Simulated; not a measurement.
# Simulated XPS, UPS and emission spectra of NiSb, part 4 of 4

What would valence photoemission of NiSb look like, and what sets its shape?

DFT, PBE, plane-wave PAW, default files, scalar-relativistic (the session's first sound run).

So far. Step 5 (With PBEsol): The starting moments have collapsed: the run ends non-magnetic. Step 6 (With RPBE): The starting moments have collapsed: the run ends non-magnetic.

The database entry behind the starting cell differs from later determinations by our own check (c about 0.3 % short), so it need not match the best structure at ambient conditions.

## (9) Other settings

This step: DFT, PBE, plane-wave PAW, default files, scalar-relativistic; changed: scf.convergence.dr2_threshold = 1e-05, hamiltonian.pseudopotentials = {"kind": "paw", "source": "dft"}.

Other settings are tried.

The input, input.yaml:

```yaml
crystal:
  lattice:
    - [3.928, 0.0, 0.0]
    - [-1.964, 3.4017477861, 0.0]
    - [0.0, 0.0, 5.12]
  atoms:
    - { symbol: Sb, position: [0.6666666667, 0.3333333333, 0.75] }
    - { symbol: Sb, position: [0.3333333333, 0.6666666667, 0.25] }
    - { symbol: Ni, position: [0.0, 0.0, 0.5], spin: 1.0 }
    - { symbol: Ni, position: [0.0, 0.0, 0.0], spin: 1.0 }
magnetization:
  spin_polarized: true
kpoints:
  mp_grid: { grid: [12, 12, 8] }
scf:
  occupations: { method: fermi_dirac, width: 0.05 }
  n_extra_bands: 12
  convergence: { dr2_threshold: 1.0e-05 }
hamiltonian:
  xc: pbe
  pseudopotentials: { kind: paw, source: dft }
output:
  forces: true
  stress: true
  dos:
    projected: true
    de: 0.05
    e_range: [-36, 12]
    nscf_kmesh: { grid: [18, 18, 12] }
```

Command:

```
> dft run input.yaml --threads 2 --pin off --max-ram 4096MiB --backend cpu --events-out ev --progress --plain --runs-dir out
```

Numbers of over 12 decimals in the logs are rounded to 6 here.

The program printed:

```text
Warning: scf.convergence.dr2_threshold = 1e-5 eV is looser than this run's default, which is 1e-7 eV or tighter. The error in the forces grows as the threshold's square root, so leave the key out unless less accurate forces are enough
Warning: output.stress: scf.convergence.dr2_threshold = 1e-5 eV is looser than the 4e-10 eV advised for a printed stress (1e-10 eV for each atom of the cell: 4). What an SCF threshold leaves in a stress goes as its square root, and in the free energy as the threshold itself, and one threshold admits the most on a small cell: [figures from the program's tests cut] Set scf.convergence.dr2_threshold to 4e-10 eV or tighter. The threshold is an SCF's pass mark: one that does not reach it within its budget of iterations ends unconverged, or closes short of it on a stop that the run arms, and scf.convergence.dr2_threshold's page says what that costs each kind of run
[...]
Crystal: 4 atoms, lattice volume = 68.414 Å³
Basis set: ecut = 920 eV, 4321 PW (Γ), exchange–correlation on 80×80×108 points (8 copies of the dense FFT grid, shifted against one another)
Bands: 51, of which v1, the nominal top of the filled ones, is band 39 counted from 1 (38 counted from 0)
Symmetry: 24 space group operations
[...]
k-points: 95 of 1152
[...]
Starting moments: Σ|m| = 2 μB on 2 of 4 sites
[...]
SCF iter   1: F=—  HF=-30197.469603 eV  |F-HF|=—  |Δ(HF+E_count)|=         —  Δρ=9.58e-2 (↑3.49e-2 ↓9.58e-2)  dr2=5.55e0  dr2_m=2.42e0  M=0.088 μB ∫|m|=0.182 μB  β_m=0.30  ethr=3.10e-3  ⟨swp⟩=6.4  Hψ=37334  notcnv=0  defer=216
[...]
SCF iter  12: F=-30197.467179 eV  HF=-30197.467179 eV  |F-HF|=3.49e-10  |Δ(HF+E_count)|=  7.57e-10  Δρ=3.96e-7 (↑3.96e-7 ↓3.94e-7)  dr2=3.47e-10  dr2_m=7.55e-14  M=0.000 μB ∫|m|=0.000 μB  ethr=4.54e-12  ⟨swp⟩=8.4  Hψ=40594  notcnv=0
SCF 1 converged in 12 iterations: F = -30197.467179 eV  dr2 = 3.47e-10
[...]
SCF converged after 12 iterations
Magnetization: 0.0000 μB (39.0000 up, 39.0000 down)
Absolute magnetization: 0.0000 μB (∫|ρ↑−ρ↓|, with the PAW one-centre terms)
[...]
Per-site moments (μB) at R_I (Å): [(1.4285599597349627e-8, 1.074201), (1.4285599673692903e-8, 1.074201), (3.809606406688497e-8, 1.056), (3.809606419329489e-8, 1.056)]
Free energy (F): -30197.467179 eV
[...]
Internal energy: -30197.452607 eV  (E = F + TS)
E sigma→0 (E₀):  -30197.459893 eV
Entropy (-TS):   -0.014572 eV (-3.643 meV/atom)
Fermi energy:    17.032439 eV
[...]
--- Stress (GPa, compression-positive) ---
        4.024432      -0.000000       0.000000
       -0.000000       4.024432       0.000000
        0.000000       0.000000       3.364645
  P = ⅓ Tr σ = 3.8045 GPa (38.045 kbar)
--- Band table (eV; the first three rows and the last of 190) ---
  k-point 0 ↑: bands = [... 35 lower, 15.6834, 16.9958, 17.5830, 17.5830, 19.5133, 19.5133, 20.1539, 21.0517, ... 8 higher]
  k-point 1 ↑: bands = [... 35 lower, 15.5746, 16.9140, 17.7691, 17.7691, 19.5056, 19.5056, 20.3116, 20.5695, ... 8 higher]
  k-point 2 ↑: bands = [... 35 lower, 15.3565, 16.7467, 18.1990, 18.1990, 19.4675, 19.4675, 19.5369, 20.7570, ... 8 higher]
  k-point 94 ↓: bands = [... 35 lower, 15.0046, 15.6063, 15.6063, 15.7297, 15.7297, 21.2881, 21.2881, 24.3935, ... 8 higher]
```

Run time: 4 min. Hardware: 2 threads of Arm Neoverse V1, shared host; peak memory 2.4 GiB.

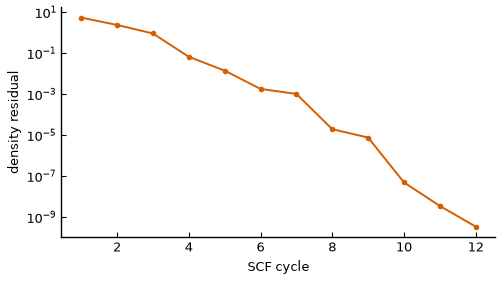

Residual by cycle in this run.

The run finished with changed settings (scf.convergence.dr2_threshold = 1e-05 and hamiltonian.pseudopotentials = {"kind": "paw", "source": "dft"}); it serves as a test.

Side by side:

| quantity | this run | sound run | difference |
| --- | --- | --- | --- |
| smearing term TS (eV) | 0.014572 | 0.014607 | -3.5e-5 |
| Fermi energy (eV) | 17.032 | 15.340 | 1.69 |
| gap by band count (eV) | -3.3669 | -3.3686 | 0.00171 |
| magnetization (μB) | 1.039e-7 | -6.592e-7 | 7.6e-7 |
| absolute magnetization (μB) | 4.795e-7 | 1.838e-6 | -1.4e-6 |
| pressure (GPa) | 3.8045 | 3.8136 | -0.00909 |
| share of occupied states in no projected shell (of the occupied states in the window) | 0.0096 | 0.0095 | 1.0e-4 |
| DOS at the Fermi level (states/eV/cell) | 1.9235 | 1.9261 | -0.00260 |

## (10) Results

| Property | Result |
| --- | --- |
| least gap on the mesh and the path | under 0.05 eV or none |
| strongest listed peak within 13 eV of the zero, at 1486.7 eV | 2.0 eV binding, mostly Ni 3d |
| strongest listed peak within 13 eV of the zero, at 21.2 eV | 2.0 eV binding, mostly Ni 3d |
| Ni 3d centre of the filled part | -2.31 eV (9.0 states an atom) |
| PBE (66 s on 2 threads) | no clear gap, highest Al Kα peak within 13 eV at 2.0 eV (Ni 3d) |
| spin–orbit (9.8 min on 2 threads) | no clear gap, highest Al Kα peak within 13 eV at 1.9 eV (Ni 3d) |
| antiparallel start, ending at a net 0.0 μB (2.5 min on 2 threads) | no clear gap, highest Al Kα peak within 13 eV at 2.0 eV (Ni 3d) |
| PBEsol (71 s on 2 threads) | no clear gap, highest Al Kα peak within 13 eV at 2.0 eV (Ni 3d) |
| RPBE (73 s on 2 threads) | no clear gap, highest Al Kα peak within 13 eV at 2.0 eV (Ni 3d) |

**Reading.** NiSb is without a gap at the base level, and its valence spectrum changes with photon energy as the shells' cross sections do. At 21.2 eV the valence spectrum has its highest listed peaks within 10.8 eV at 0.2 eV (Ni 3d), 1.4 eV (Ni 3d), 2.0 eV (Ni 3d), 2.8 eV (Ni 3d) and 3.5 eV (Sb 5p). At 1486.7 eV the valence spectrum has its highest listed peaks within 13 eV at 1.4 eV (Ni 3d), 2.0 eV (Ni 3d), 2.8 eV (Ni 3d) and 3.5 eV (Ni 3d), and the deeper Sb 4d line at 29.2 eV is higher still (without the spin–orbit splitting that a measurement shows). The shell named is the one with most of the intensity, cross sections included, not always the one with most states there. At 21.2 eV the area is led by Ni 3d (60 %), at 5414.7 eV by Sb 4d (75 %), a shell that the model's window at 21.2 eV leaves out. Kohn–Sham levels aren't quasiparticle energies, so peak positions are approximate. Semilocal functionals underbind filled localised shells, so the Sb 4d peak should lie deeper in a measurement, and spin–orbit coupling splits d and f lines of heavy atoms. Each run has its own recipe for the spectra (widths, photon energies, in some runs the light), so peak heights and places can differ between runs for that reason too.

[Logs are printed without paths, hosts, clocks, repeated set-up lines and the standing remarks that a program may print on its own settings, such as how far it seeks lower states.]

[Hosts, paths, dates, database ids (printed as entryN), source tags and the programs' standing remarks are cut or masked in the printed files.]

[Maps of the electrostatic potential energy from the program leave out the sawtooth potential of an applied field or a dipole correction, so their vacuum need not be flat; work functions include it.]

[Peak lists hold at most the 14 tallest peaks of each spectrum; further lines can be left out.]
